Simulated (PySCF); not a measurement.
**C2H6O (ethanol): r2SCAN/cc-pVDZ**

What is the vertical ionisation energy of C2H6O (ethanol) at r2SCAN/cc-pVDZ? Input form: a Python script.

Program for the calculation: PySCF 2.14.0.

1 further run of the same task is left out (set aside as unsound or not needed). Runs told in other sessions of the task aren't counted.

**Experimental background.**

The OH-stretch overtones were measured at 298 K on vapour in nitrogen at 654 torr, by broadband cavity-enhanced absorption at 1 nm resolution. The fifth overtone (6←0) has two bands, centred at 512.49 and 516.80 nm, and the sixth (7←0) has two at 450.88 and 454.84 nm [3]. The pairs may reflect the trans and gauche conformers. Anharmonicity places these levels roughly 15 to 20 % below the same multiples of the harmonic OH frequency.

In the binding-energy spectrum from electron momentum spectroscopy, the first ionisation band of the gas lies at 10.7 eV and is assigned to the highest occupied orbitals of both conformers [4]. At a resolution of about 1.2 eV it is a value for the conformer mixture, and cannot test the small difference between the two forms.

The lower modes come from ices, so they include a matrix shift of either sign. For ethanol diluted in CO ice at 15 K, infrared transmission gives the CC stretch at 884.7 cm⁻¹, the CH₃ rock at 1084.8 cm⁻¹ and a CH₃ symmetric deformation peak at 1372.1 cm⁻¹ [1].

A band at 1030 cm⁻¹, seen by reflection–absorption infrared spectroscopy at 10 K, is assigned to ν₁₁ of CH₃CH₂¹⁸OH formed in an ice of C₂H₂, ¹⁸O₂ and H [2]. It should be compared only with a calculation for the ¹⁸O species.

Most doubtful is a second peak in CO ice, at 1396.2 cm⁻¹, also tabulated as CH₃ symmetric deformation [1]; CH₂ wagging falls in the same region and may contribute.

Sources

[1] "Infrared spectra of complex organic molecules in astronomically relevant ice matrices. I. Acetaldehyde, ethanol, and dimethyl ether" (2017, arXiv:1712.04796)
[2] "Formation of complex molecules in translucent clouds: Acetaldehyde, vinyl alcohol, ketene, and ethanol via nonenergetic processing of C2H2 ice" (2020, arXiv:2002.06971)
[3] "Absorption cross-sections for the 5th and 6th vibrational overtones in a series of short chained alcohols using incoherent broadband cavity enhanced-absorption spectroscopy (IBBCEAS)" (2024, arXiv:2411.12695)
[4] "Hyperconjugative Effect on the Electronic Wavefunctions of Ethanol" (2008, arXiv:0808.4072)

This is context; the session makes no direct comparison.

**1. The system as given**

The species is C2H6O (9 atoms), meant as a singlet with charge 0. As SMILES, `CCO`. The coordinates come from a PBE0-D4/def2-TZVP relaxation. This is one conformer, not always the lowest.

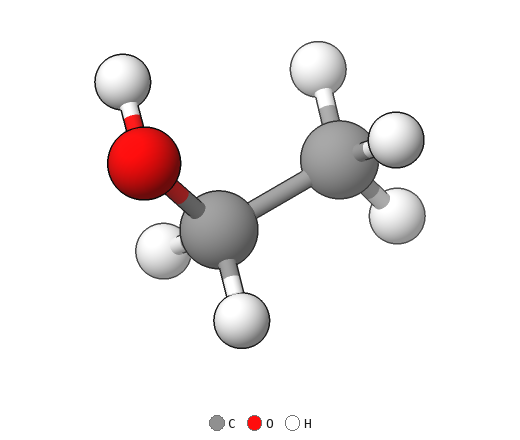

The structure, seen from a chosen angle (carbon grey, oxygen red, hydrogen white).

**2. The energy at r2SCAN/cc-pVDZ**

The input, input.py:

```python
from pyscf import gto, dft

system = gto.M(
    atom='''
C     -1.013649     1.080167    -0.885148
C      0.580902    -1.133836    -0.028913
O      2.278065    -0.493974     1.930544
H     -2.233656     0.539328    -2.462124
H      0.184437     2.647317    -1.490994
H     -2.232900     1.753855     0.644019
H      1.761792    -1.807712    -1.582646
H     -0.638349    -2.716670     0.539706
H      1.313360     0.131525     3.335367
''',
    spin=0,
    basis='cc-pvdz',
    unit='bohr',
    max_memory=1860,
    verbose=3,
)

calc0 = dft.RKS(system, xc='r2scan')
calc0.grids.level = 5
calc0.conv_tol = 1e-10
calc0.kernel()
if not calc0.converged:
    calc0 = calc0.newton().run(calc0.mo_coeff, calc0.mo_occ)

energy = calc0.e_tot
print('Final energy', energy)
```

On the command line:

```bash
OMP_NUM_THREADS=1 python input.py
```

Output:

```text
<dir> SyntaxWarning: invalid escape sequence '\W'
  S = {(paw_set(r)[0], bool(re.search(r"spin_orbit\W+true|paw_fr", str((r.get("files") or {}).get("input") or "")) or re.search("(?i)spin.orbit\W+(value\W+)?(true|yes)|value\W+spin-orbit", json.dumps(r.get("inputs"), default=str)))) for r in records}
converged SCF energy = -154.951609055032
Final energy -154.95160905503226
```

Wall time 26 s (1 thread of Arm Neoverse V1, shared host); peak memory 0.39 GiB.

**3. The doublet cation, same level**

The input, input.py:

```python
from pyscf import gto, dft

molecule = gto.Mole()
molecule.atom = '''
C   -0.536400   0.571600  -0.468400
C    0.307400  -0.600000  -0.015300
O    1.205500  -0.261400   1.021600
H   -1.182000   0.285400  -1.302900
H    0.097600   1.400900  -0.789000
H   -1.181600   0.928100   0.340800
H    0.932300  -0.956600  -0.837500
H   -0.337800  -1.437600   0.285600
H    0.695000   0.069600   1.765000
'''
molecule.basis = 'cc-pvdz'
molecule.verbose = 4
molecule.max_memory = 1860
molecule.charge = 1
molecule.spin = 1
molecule.build()

mf = dft.UKS(molecule, xc='r2scan')
mf.conv_tol = 1e-10
mf.grids.level = 5
mf.kernel()
if not mf.converged:
    mf = mf.newton().run(mf.mo_coeff, mf.mo_occ)

energy = mf.e_tot
print('Final energy', energy)
```

On the command line:

```bash
OMP_NUM_THREADS=1 python input.py
```

Output:

```text
<dir> SyntaxWarning: invalid escape sequence '\W'
  S = {(paw_set(r)[0], bool(re.search(r"spin_orbit\W+true|paw_fr", str((r.get("files") or {}).get("input") or "")) or re.search("(?i)spin.orbit\W+(value\W+)?(true|yes)|value\W+spin-orbit", json.dumps(r.get("inputs"), default=str)))) for r in records}

PySCF version 2.14.0

[... 61 lines left out ...]
WARN: HOMO -0.358026125160677 >= LUMO -0.358026125160679
[... 54 lines left out ...]
converged SCF energy = -154.578965757153  <S^2> = 0.75416598  2S+1 = 2.0041616
Final energy -154.57896575715313
```

Run time: 64 s. Hardware: 1 thread of Arm Neoverse V1, shared host; peak memory 0.45 GiB.

**4. What came out**

Level: r2SCAN/cc-pVDZ.

| quantity | value |
| --- | --- |
| singlet C2H6O: total energy | -154.95161 Eh |
| singlet C2H6O: dipole moment | 1.51 D |
| singlet C2H6O: HOMO energy | -6.12 eV |
| singlet C2H6O: LUMO energy | 1.69 eV |
| singlet C2H6O: HOMO–LUMO gap | 7.81 eV |
| doublet cation: total energy | -154.57897 Eh |
| doublet cation: HOMO energy (highest over α and β) | -15.19 eV |
| doublet cation: LUMO energy (lowest over α and β) | -13.92 eV |
| doublet cation: ⟨S²⟩ | 0.754 |
| vertical ionisation energy (to the doublet cation) | 10.140 eV |

Removing an electron at fixed nuclei costs 10.14 eV (978 kJ/mol). −ε(HOMO) before ionisation, 6.12 eV, is 4.02 eV below this ionisation energy. Mulliken charges (doublet cation) run from -0.11 on C1 to +0.24 on H9.
